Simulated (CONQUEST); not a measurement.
## YSb: 7 runs along one coordinate

System: YSb (Fm-3m, 4 atoms in the cell).
Method: Kohn-Sham DFT of a periodic cell, PBE, PseudoDojo NC PBE, no spin polarisation (CONQUEST 1.3).

The 7 runs differ only in the geometry, by an even scaling of the cell at fixed fractional positions. The structure derives from an entry of the Crystallography Open Database.

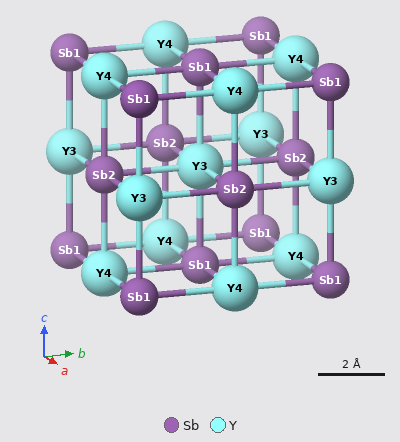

Figure 1. The structure of run 4 (ball-and-stick view of the cell 2 times as large as that of the calculation, set on its symmetry axes, seen slightly off an axis; atoms are numbered from 1 in the order of the input).

### Input of run 4
```
IO.Title YSb
IO.Coordinates coords.dat
IO.FractionalAtomicCoords T
IO.Iprint 2
IO.Iprint_init 1
General.NumberOfSpecies 2
General.PseudopotentialType hamann
AtomMove.TypeOfRun static
AtomMove.FullStress T
Grid.PointsAlongX 48
Grid.PointsAlongY 48
Grid.PointsAlongZ 60
DM.SolutionMethod diagon
Diag.MPMesh T
Diag.GammaCentred T
Diag.MPMeshX 6
Diag.MPMeshY 6
Diag.MPMeshZ 5
Diag.kT 0.00183747
minE.SCTolerance 1e-6
SC.MaxIters 100
IO.AtomChargeOutput T
%block ChemicalSpeciesLabel
1 121.750 Sb
2 88.910 Y
%endblock
```

Command:
```bash
Conquest
```

Lattice vectors (Å) and fractional positions of run 4:
```
   4.376991    0.000000    0.000000
   0.000000    4.376991    0.000000
   0.000000    0.000000    6.190000
Sb  0.000000  0.000000  0.000000
Sb  0.500000  0.500000  0.500000
Y   0.000000  0.000000  0.500000
Y   0.500000  0.500000  0.000000
```

Run 6 has the same physical settings and fractional positions; its lattice vectors (Å) are:
```
   4.434590    0.000000    0.000000
   0.000000    4.434590    0.000000
   0.000000    0.000000    6.271457
```

### Results, with one run withheld

| run | volume per atom (Å³) | free energy per atom, from the lowest run given (meV) | pressure (GPa) |
| --- | --- | --- | --- |
| 1 | 27.868 | 26.18 | 4.68 |
| 2 | 28.461 | 12.14 | 3.04 |
| 3 | 29.054 | 3.67 | 1.59 |
| 4 | 29.647 | 0.00 | 0.47 |
| 5 | 30.240 | 1.17 | −0.96 |
| 6 | 30.833 | ? | ? |
| 7 | 31.426 | 15.82 | −2.89 |

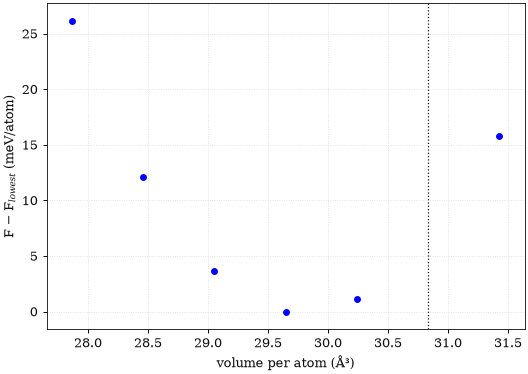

Figure 2. Free energy per atom of the runs given; the dotted line marks run 6.

What should run 6 give?

A cubic polynomial in V^(−2/3) (the Birch–Murnaghan form), fitted to the 6 runs given, misses them by at most 0.06 meV per atom. With x = V^(−2/3) − 0.10495 Å⁻², it reads F = 0.88984 + 2149.3 x + 1.1753e+06 x² − 5.6363e+06 x³ (meV per atom). At run 6 it gives 6.51 meV per atom, and the run itself gives 6.71. The slope of the fit gives a pressure −dF/dV of −2.00 GPa there, and the run prints −2.05 GPa. The two needn't agree exactly: the fit is approximate, and the printed stress is taken on a finite basis. The fit has its minimum at 29.798 Å³ per atom, where V d²F/dV² gives 61.6 GPa: the bulk modulus at this level, since symmetry fixes the shape and the positions.

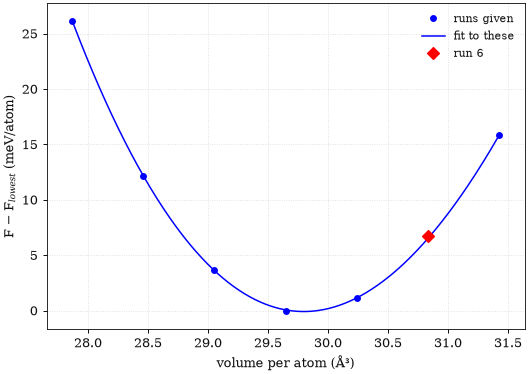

Figure 3. The fit and the withheld run.

### Some lines of the output (run 6)
```
[...]
          DFT Total Energy                 :      -263.641301340638279 Ha
          Free Energy (E-TS)               :      -263.642672526912008 Ha
          DFT Total Energy                 :      -263.642477889277927 Ha
          Free Energy (E-TS)               :      -263.642737612971644 Ha
          DFT Total Energy                 :      -263.642575741856263 Ha
          Free Energy (E-TS)               :      -263.642741418489436 Ha
          DFT Total Energy                 :      -263.642582702065738 Ha
          Free Energy (E-TS)               :      -263.642740958630327 Ha
          DFT Total Energy                 :      -263.642582466634053 Ha
          Free Energy (E-TS)               :      -263.642741207688232 Ha
          DFT Total Energy                 :      -263.642582890905032 Ha
      | Free Energy as E-TS      =      -263.642741207688232 Ha
      |* DFT total energy        =      -263.642582890905032 Ha
    force: Average pressure:     -2.04717222 GPa
```

Notes: With a small basis of atomic orbitals these values can differ much from converged plane-wave results.

Timing: 7 timed runs behind this (PBE equation of state) needed 82 s to 1.8 min of wall time each (median 92 s), on one thread of Intel Xeon Platinum 8488C (Sapphire Rapids). The hosts were shared with other jobs, which can slow a run.
